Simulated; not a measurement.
# Na₃BiO₃: crystal structure

Na₃BiO₃, cubic, space group I4̄3m (No. 217), a = 9.765 Å. The picture shows the structure after relaxing cell and atoms with PBE.

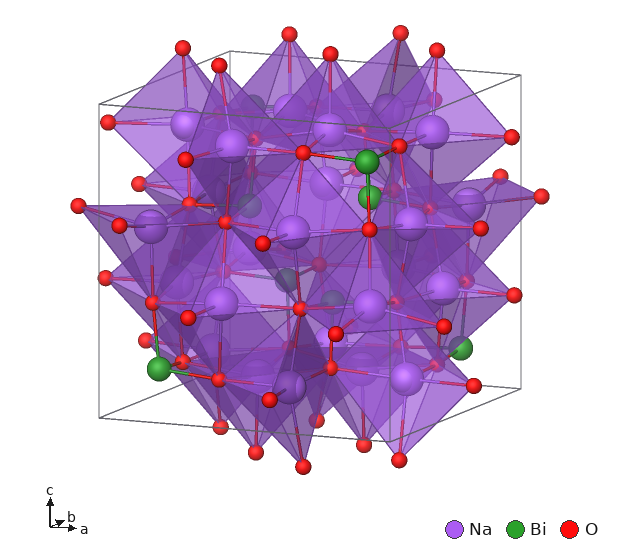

The Na atoms sit inside the shaded polyhedra. Thin lines mark the conventional cell. Atoms beyond the cell are drawn where they complete the neighbours of those inside.

Each Na has five O neighbours, one at 2.37 Å and four at 2.45–2.50 Å, at the corners of a square pyramid. Around each Bi lie three O, 2.09 Å away. The NaO₅ square pyramids share edges and corners with one another. Each O is bound to one Bi and five Na. Taken together, the bonds run through the whole crystal in three dimensions.

With 8 formula units in a cell of 931.1 Å³ the density is 4.65 g/cm³. Whether Na₃BiO₃ takes this structure at room conditions isn't tested here.

Run time: 71 s on 4 threads of Intel Xeon Platinum 8488C (Sapphire Rapids), shared host (cell relaxation, PBE, Na3BiO3, 28 atoms, k-mesh 4×4×4, cutoff 420 eV).
